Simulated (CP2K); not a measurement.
**PN (SMILES N#P), step by step**

Wanted: a geometry optimisation (singlet PN, PDG), then energy and gradient (doublet PN−, PDG), then a geometry optimisation (doublet PN−, PDG), then energy and forces (singlet PN, PDG) of NP. 

The calculation is run with CP2K 2026.2.

3 further runs of the same task are left out: 3 set aside as unsound or not needed.

**Measured values to compare with.**

From NIST CCCBDB, for the gas: dipole moment 2.75 D.

Huber and Herzberg, Constants of Diatomic Molecules quotes, for the gas: bond length 1.49087 Å.

How close the calculation comes is told below.

## (1) The system as given

PN has 2 atoms, charge 0, and is taken as a singlet. SMILES: `N#P`. The bond length is the measured one. The run starts from this shape.

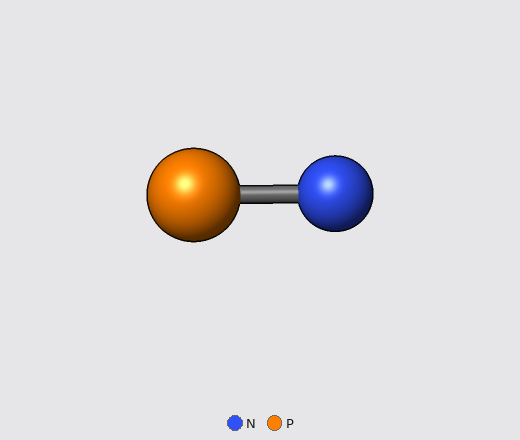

The structure, seen from a chosen angle (nitrogen blue, phosphorus orange).

## (2) A structure relaxation at PDG (run 1)

File molecule.pdb:

```
HETATM    1 N    MOL A   1       0.000   0.000   0.000  1.00  0.00           N
HETATM    2 P    MOL A   1       0.000   0.000   1.491  1.00  0.00           P
END
```

File mol.inp:

```
&FORCE_EVAL
   METHOD QS
   &DFT
      CHARGE 0
      MULTIPLICITY 1
      &QS
         METHOD PDG
         EPS_DEFAULT 1.0E-10
         &SE
            &COULOMB
               CUTOFF [angstrom] 50
               RC_RANGE [angstrom] 0
            &END COULOMB
            &EXCHANGE
               CUTOFF [angstrom] 50
               RC_RANGE [angstrom] 0
            &END EXCHANGE
         &END SE
      &END QS
      &POISSON
         PERIODIC NONE
         POISSON_SOLVER ANALYTIC
      &END POISSON
      &SCF
         SCF_GUESS ATOMIC
         EPS_SCF 1.0E-07
         MAX_SCF 100
         ADDED_MOS 2
         &DIAGONALIZATION
            ALGORITHM STANDARD
         &END DIAGONALIZATION
         &MIXING
            METHOD DIRECT_P_MIXING
            ALPHA 0.4
         &END MIXING
      &END SCF
      &PRINT
         &MOMENTS
            PERIODIC F
            REFERENCE COM
            MAX_MOMENT 1
         &END MOMENTS
         &MULLIKEN OFF
         &END MULLIKEN
         &HIRSHFELD OFF
         &END HIRSHFELD
      &END PRINT
   &END DFT
   &SUBSYS
      &CELL
         ABC [angstrom] 10 10 11.5
         PERIODIC NONE
      &END CELL
      &TOPOLOGY
         COORD_FILE_NAME molecule.pdb
         COORD_FILE_FORMAT PDB
         CONN_FILE_FORMAT OFF
         &CENTER_COORDINATES
         &END CENTER_COORDINATES
      &END TOPOLOGY
   &END SUBSYS
&END FORCE_EVAL

&MOTION
   &GEO_OPT
      OPTIMIZER BFGS
      MAX_ITER 100
      MAX_FORCE 4.5E-04
      RMS_FORCE 3.0E-04
   &END GEO_OPT
   &PRINT
      &TRAJECTORY
         &EACH
            GEO_OPT 1
         &END EACH
      &END TRAJECTORY
      &FORCES ON
         &EACH
            GEO_OPT 1
         &END EACH
      &END FORCES
      &RESTART OFF
      &END RESTART
      &RESTART_HISTORY OFF
      &END RESTART_HISTORY
   &END PRINT
&END MOTION

&GLOBAL
   PROJECT_NAME mol
   RUN_TYPE GEO_OPT
   PRINT_LEVEL LOW
&END GLOBAL
```

Launch:

```console
$ OMP_NUM_THREADS=1 cp2k.psmp -i mol.inp > mol.out 2>&1
```

Output:

```text
CP2K| version string:                                       CP2K version 2026.2
[...]
 GLOBAL| Method name                                                        CP2K
[...]
 GLOBAL| Run type                                                        GEO_OPT
[...]
                             - Atoms:                                          2
[...]
                             - Spherical basis functions:                      8
[...]
 Number of electrons:                                                         10
[...]
     1 P_Mix/Diag. 0.40E+00    0.0     0.99911534        -8.6767779928 -8.68E+00
[...]
  *** SCF run converged in    15 steps ***
[...]
 ENERGY| Total FORCE_EVAL ( QS ) energy [hartree]            -10.350751421123103
[...]
 OPT| Step number                                                              0
[...]
 OPT| Total energy [hartree]                                      -10.3507514211
[...]
 OPT| Step number                                                              4
[...]
 OPT| Total energy [hartree]                                      -10.3847619904
[...]
 OPT| Step number                                                              5
[...]
 OPT| Total energy [hartree]                                      -10.3847680450
[...]
 ***                    GEOMETRY OPTIMIZATION COMPLETED                      ***
[...]
    11 DIIS/Diag.  0.55E-08    0.0     0.00000003       -10.3847680450 -1.07E-14
  *** SCF run converged in    11 steps ***
  Core-core repulsion energy [eV]:                            189.25873775894311
  Core Hamiltonian energy [eV]:                              -440.15783508813098
  Two-electron integral energy [eV]:                          -63.36962440725403
  Electronic energy [eV]:                                    -471.84264729175794
  Total energy [eV]:                                         -282.58390953281480
  Atomic reference energy [eV]:                               283.80622748854694
  Heat of formation [kcal/mol]:                                28.18732391722630
[...]
 SE_DIPOLE| Moment [Debye]         -0.00000000       0.00000000      -1.48871334
 SE_DIPOLE| Derivative [a.u.]       0.00000000       0.00000000       0.00000000
 ENERGY| Total FORCE_EVAL ( QS ) energy [hartree]            -10.384768044963991
[...]
```

Run time: 0.93 s. Hardware: 1 thread of Intel Xeon 6975P-C (Granite Rapids), shared host; peak memory 0.19 GiB.

Step by step:

```tsv
step	energy from the first frame kept (eV)	largest force (eV/Å)
1	0.0000	6.1751
2	-0.1224	6.0492
3	-0.2813	1.1775
4	-0.2892	0.1717
5	-0.2894	0.0063
6	-0.2894	0.0063
```

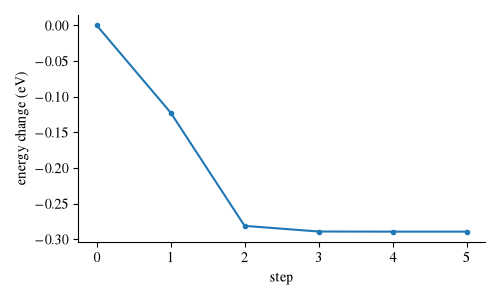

Energy along the run.

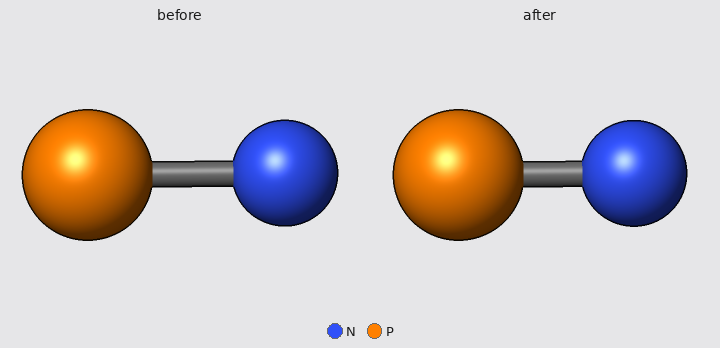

Before and after, at one scale.

After the run. Bond lengths: N1–P2 1.325 Å.

## (3) The doublet anion: energy and forces at PDG (run 2)

File molecule.pdb:

```
HETATM    1 N    MOL A   1       5.000   5.000   5.088  1.00  0.00           N
HETATM    2 P    MOL A   1       5.000   5.000   6.412  1.00  0.00           P
END
```

File mol.inp:

```
&GLOBAL
   PROJECT_NAME mol
   RUN_TYPE ENERGY_FORCE
   PRINT_LEVEL MEDIUM
&END GLOBAL

&FORCE_EVAL
   METHOD Quickstep
   &DFT
      CHARGE -1
      MULTIPLICITY 2
      UNRESTRICTED_KOHN_SHAM T
      &QS
         METHOD PDG
         EPS_DEFAULT 1.0E-10
         &SE
            &COULOMB
               CUTOFF [angstrom] 50
               RC_RANGE [angstrom] 0
            &END COULOMB
            &EXCHANGE
               CUTOFF [angstrom] 50
               RC_RANGE [angstrom] 0
            &END EXCHANGE
         &END SE
      &END QS
      &POISSON
         PERIODIC NONE
         POISSON_SOLVER ANALYTIC
      &END POISSON
      # self-consistent field
      &SCF
         SCF_GUESS ATOMIC
         EPS_SCF 1.0E-07
         MAX_SCF 30
         &OT
            MINIMIZER DIIS
            PRECONDITIONER FULL_SINGLE_INVERSE
         &END OT
         &OUTER_SCF
            EPS_SCF 1.0E-07
            MAX_SCF 8
         &END OUTER_SCF
      &END SCF
      # extra output
      &PRINT
         &MOMENTS
            PERIODIC F
            REFERENCE COM
            MAX_MOMENT 1
         &END MOMENTS
         &MO_CUBES
            NLUMO 5
            NHOMO -1
            WRITE_CUBE F
         &END MO_CUBES
         &HIRSHFELD OFF
         &END HIRSHFELD
      &END PRINT
   &END DFT
   &SUBSYS
      &CELL
         ABC 10 10 11.3
         PERIODIC NONE
      &END CELL
      &TOPOLOGY
         COORD_FILE_NAME molecule.pdb
         COORD_FILE_FORMAT PDB
         CONN_FILE_FORMAT OFF
         &CENTER_COORDINATES
         &END CENTER_COORDINATES
      &END TOPOLOGY
   &END SUBSYS
   &PRINT
      &FORCES ON
      &END FORCES
   &END PRINT
&END FORCE_EVAL
```

Launch:

```console
$ OMP_NUM_THREADS=1 cp2k.psmp mol.inp > mol.out
```

Output:

```text
CP2K| version string:                                       CP2K version 2026.2
[...]
 GLOBAL| Method name                                                        CP2K
[...]
 GLOBAL| Run type                                                   ENERGY_FORCE
[...]
                             - Atoms:                                          2
[...]
                             - Spherical basis functions:                      8
[...]
 Number of electrons:                                                          6
[...]
     1 OT DIIS     0.80E-01    0.0     0.24038384        -9.4712628981 -9.47E+00
[...]
    10 OT DIIS     0.80E-01    0.0     0.00000009       -10.4222486534 -1.83E-13
  *** SCF run converged in    10 steps ***
  Core-core repulsion energy [eV]:                            189.34466175633111
  Core Hamiltonian energy [eV]:                              -468.34093665115097
  Two-electron integral energy [eV]:                           -9.21506772449866
  Electronic energy [eV]:                                    -472.94847051340025
  Total energy [eV]:                                         -283.60380875706915
  Atomic reference energy [eV]:                               283.80622748854694
  Heat of formation [kcal/mol]:                                 4.66788720915221
[...]
 SE_DIPOLE| Moment [Debye]          0.00000015       0.00000073      -0.02022002
 SE_DIPOLE| Derivative [a.u.]       0.00000000       0.00000000       0.00000000
 *** WARNING in qs_scf_post_se.F:140 :: Printing of MO cube files not ***
 *** implemented for Semi-Empirical method.                           ***
 ENERGY| Total FORCE_EVAL ( QS ) energy [hartree]            -10.422248653434421
 FORCES| Atomic forces [hartree/bohr]
 FORCES|   Atom     x               y               z               |f|
 FORCES|      1 -1.36245541E-08  1.04795925E-07 -1.20732321E-01   1.20732321E-01
 FORCES|      2  1.36245541E-08 -1.04795925E-07  1.20732321E-01   1.20732321E-01
 FORCES| Sum     0.00000000E+00  0.00000000E+00  0.00000000E+00
 FORCES| Total atomic force                                       0.00000000E+00
[...]
```

Run time: 1.2 s. Hardware: 1 thread of Intel Xeon 6975P-C (Granite Rapids), shared host; peak memory 0.19 GiB.

## (4) The doublet anion: a structure relaxation at PDG (run 3)

molecule.pdb is that of step 3.

File calc.inp:

```
&global
    project_name calc
    run_type GEO_OPT
    print_level LOW
&end

&motion
    &geo_opt
        optimizer BFGS
        max_iter 100
        max_force 4.5E-04
        rms_force 3.0E-04
    &end
    &print
        &trajectory
            &each
                geo_opt 1
            &end
        &end
        &forces ON
            &each
                geo_opt 1
            &end
        &end
        &restart OFF
        &end
        &restart_history OFF
        &end
    &end
&end

&force_eval
    method QUICKSTEP
    &dft
        charge -1
        multiplicity 2
        unrestricted_kohn_sham T
        # Quickstep
        &qs
            method PDG
            eps_default 1.0E-10
            &se
                &coulomb
                    cutoff [angstrom] 50
                    rc_range [angstrom] 0
                &end
                &exchange
                    cutoff [angstrom] 50
                    rc_range [angstrom] 0
                &end
            &end
        &end
        # no periodic images
        &poisson
            periodic NONE
            poisson_solver ANALYTIC
        &end
        # SCF settings
        &scf
            scf_guess ATOMIC
            eps_scf 1.0E-07
            max_scf 30
            &ot
                minimizer DIIS
                preconditioner FULL_SINGLE_INVERSE
            &end
            &outer_scf
                eps_scf 1.0E-07
                max_scf 8
            &end
        &end
        &print
            &moments
                periodic F
                reference COM
                max_moment 1
            &end
            &mulliken OFF
            &end
            &hirshfeld OFF
            &end
        &end
    &end
    &subsys
        # vacuum box
        &cell
            abc 10 10 11.3
            periodic NONE
        &end
        &topology
            coord_file_name molecule.pdb
            coord_file_format PDB
            conn_file_format OFF
            &center_coordinates
            &end
        &end
    &end
&end
```

Launch:

```console
$ OMP_NUM_THREADS=1 cp2k.psmp -i calc.inp -o calc.out
```

Output:

```text
CP2K| version string:                                       CP2K version 2026.2
[...]
 GLOBAL| Method name                                                        CP2K
[...]
 GLOBAL| Run type                                                        GEO_OPT
[...]
                             - Atoms:                                          2
[...]
                             - Spherical basis functions:                      8
[...]
 Number of electrons:                                                          6
[...]
     1 OT DIIS     0.80E-01    0.0     0.24038384        -9.4712628981 -9.47E+00
[...]
  *** SCF run converged in    10 steps ***
[...]
 ENERGY| Total FORCE_EVAL ( QS ) energy [hartree]            -10.422248653434421
[...]
 OPT| Step number                                                              0
[...]
 OPT| Total energy [hartree]                                      -10.4222486534
[...]
 OPT| Step number                                                              3
[...]
 OPT| Total energy [hartree]                                      -10.4304655498
[...]
 OPT| Step number                                                              4
[...]
 OPT| Total energy [hartree]                                      -10.4304666386
[...]
 ***                    GEOMETRY OPTIMIZATION COMPLETED                      ***
[...]
    17 OT DIIS     0.80E-01    0.0     0.00000007       -10.4304666386 -1.81E-12
  *** SCF run converged in    17 steps ***
  Core-core repulsion energy [eV]:                            182.87597667559308
  Core Hamiltonian energy [eV]:                              -465.84405256962953
  Two-electron integral energy [eV]:                           -1.71871122264403
  Electronic energy [eV]:                                    -466.70340818095161
  Total energy [eV]:                                         -283.82743150535850
  Atomic reference energy [eV]:                               283.80622748854694
  Heat of formation [kcal/mol]:                                -0.48897628265189
[...]
 SE_DIPOLE| Moment [Debye]          0.00000002      -0.00000018       0.09609476
 SE_DIPOLE| Derivative [a.u.]       0.00000000       0.00000000       0.00000000
 ENERGY| Total FORCE_EVAL ( QS ) energy [hartree]            -10.430466638578297
[...]
```

It took 2 s on 1 thread of Intel Xeon 6975P-C (Granite Rapids), shared host; peak memory 0.18 GiB.

Steps, from the record of the run:

```tsv
step	energy from the first frame kept (eV)	largest force (eV/Å)
1	0.0000	3.3139
2	-0.0694	0.5441
3	-0.0716	0.0621
4	-0.0716	0.0014
5	-0.0716	0.0014
```

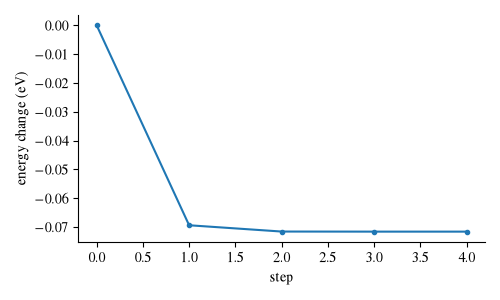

Energy along the run.

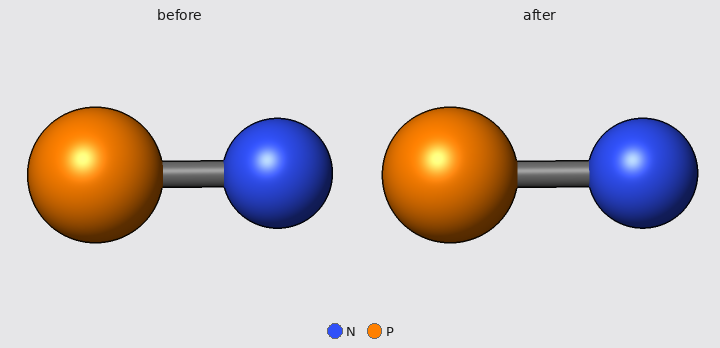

Before and after, at one scale.

After the run. Bond lengths: N1–P2 1.401 Å.

## (5) Energy and gradient at PDG (run 4)

File molecule.pdb:

```
HETATM    1 N    MOL A   1       5.000   5.000   4.949  1.00  0.00           N
HETATM    2 P    MOL A   1       5.000   5.000   6.351  1.00  0.00           P
END
```

File calc.inp:

```
&GLOBAL
  PROJECT calc
  RUN_TYPE ENERGY_FORCE
  PRINT_LEVEL MEDIUM
&END

&FORCE_EVAL
  METHOD QUICKSTEP
  &DFT
    &QS
      METHOD PDG
      EPS_DEFAULT 1.0E-10
      &SE
        &COULOMB
          CUTOFF [angstrom] 50
          RC_RANGE [angstrom] 0
        &END
        &EXCHANGE
          CUTOFF [angstrom] 50
          RC_RANGE [angstrom] 0
        &END
      &END
    &END
    &POISSON
      PERIODIC NONE
      POISSON_SOLVER ANALYTIC
    &END
    &SCF
      SCF_GUESS ATOMIC
      EPS_SCF 1.0E-07
      MAX_SCF 100
      ADDED_MOS 2
      &DIAGONALIZATION
        ALGORITHM STANDARD
      &END
      &MIXING
        METHOD DIRECT_P_MIXING
        ALPHA 0.4
      &END
    &END
    &PRINT
      &MOMENTS
        PERIODIC F
        REFERENCE COM
        MAX_MOMENT 1
      &END
      &MO ON
        ENERGIES T
        OCCUPATION_NUMBERS T
        NDIGITS 6
        &EACH
          QS_SCF 0
        &END
        ADD_LAST NUMERIC
      &END
      &HIRSHFELD OFF
      &END
    &END
  &END
  &SUBSYS
    &CELL
      ABC 10 10 11.4
      PERIODIC NONE
    &END
    &TOPOLOGY
      COORD_FILE_NAME molecule.pdb
      COORD_FILE_FORMAT PDB
      CONN_FILE_FORMAT OFF
      &CENTER_COORDINATES
      &END
    &END
  &END
  &PRINT
    &FORCES ON
    &END
  &END
&END
```

Launch:

```console
$ OMP_NUM_THREADS=1 cp2k.psmp -i calc.inp -o calc.out
```

Output:

```text
CP2K| version string:                                       CP2K version 2026.2
[...]
 GLOBAL| Method name                                                        CP2K
[...]
 GLOBAL| Run type                                                   ENERGY_FORCE
[...]
                             - Atoms:                                          2
[...]
                             - Spherical basis functions:                      8
[...]
 Number of electrons:                                                         10
[...]
     1 P_Mix/Diag. 0.40E+00    0.0     0.99838899        -8.6084688382 -8.61E+00
[...]
    15 DIIS/Diag.  0.90E-08    0.0     8.8020E-09       -10.3762254607  0.00E+00
  *** SCF run converged in    15 steps ***
  Core-core repulsion energy [eV]:                            182.81297898895266
  Core Hamiltonian energy [eV]:                              -437.43075085018569
  Two-electron integral energy [eV]:                          -55.46736426570418
  Electronic energy [eV]:                                    -465.16443298303773
  Total energy [eV]:                                         -282.35145399408509
  Atomic reference energy [eV]:                               283.80622748854694
  Heat of formation [kcal/mol]:                                33.54787641160915
[...]
 SE_DIPOLE| Moment [Debye]         -0.00000000       0.00000000      -1.52929911
 SE_DIPOLE| Derivative [a.u.]       0.00000000       0.00000000       0.00000000
 ENERGY| Total FORCE_EVAL ( QS ) energy [hartree]            -10.376225460729579
 FORCES| Atomic forces [hartree/bohr]
 FORCES|   Atom     x               y               z               |f|
 FORCES|      1  6.09916151E-17  1.68439689E-17  1.09533246E-01   1.09533246E-01
 FORCES|      2 -6.09916151E-17 -1.68439689E-17 -1.09533246E-01   1.09533246E-01
 FORCES| Sum     0.00000000E+00  0.00000000E+00  0.00000000E+00
 FORCES| Total atomic force                                       0.00000000E+00
[...]
```

It took 0.86 s on 1 thread of Intel Xeon 6975P-C (Granite Rapids), shared host; peak memory 0.19 GiB.

## (6) Summary of results

| quantity | value |
| --- | --- |
| run 1, PDG: total energy at the end | -10.38477 Eh |
| run 1, PDG: dipole moment (of the density that the program reports) | 1.49 D |
| run 1, PDG: bond length | 1.325 Å |
| run 1, PDG: heat of formation | 28.2 kcal/mol |
| doublet anion, run 2: total energy | -10.42225 Eh |
| doublet anion, run 2: heat of formation at this unrelaxed shape | 4.7 kcal/mol |
| doublet anion, run 2: largest force on an atom | 6.208 eV/Å |
| doublet anion, run 3: total energy at the end | -10.43047 Eh |
| doublet anion, run 3: bond length | 1.401 Å |
| doublet anion, run 3: heat of formation | -0.5 kcal/mol |
| run 4, PDG: total energy | -10.37623 Eh |
| run 4, PDG: dipole moment (of the density that the program reports) | 1.53 D |
| run 4, PDG: HOMO energy (Hartree–Fock orbitals) | -11.15 eV |
| run 4, PDG: LUMO energy (Hartree–Fock orbitals) | -1.02 eV |
| run 4, PDG: HOMO–LUMO gap (Hartree–Fock orbitals) | 10.13 eV |
| run 4, PDG: heat of formation at this unrelaxed shape | 33.5 kcal/mol |
| run 4, PDG: largest force on an atom | 5.632 eV/Å |

In words: The optimisation (run 1, PDG) took 5 steps and changed the energy by -0.926 eV. The largest force (run 4, PDG) is 5.63 eV/Å: the shape isn't a stationary point for this species at this level. The measured dipole moment is 2.75 D (NIST CCCBDB); the computed value is 1.26 D (46 %) too low. The measured bond length is 1.491 Å (Huber and Herzberg, Constants of Diatomic Molecules); the computed value is 0.166 Å (11 %) too low. The optimisation (doublet anion, run 3) took 4 steps and changed the energy by -0.224 eV.
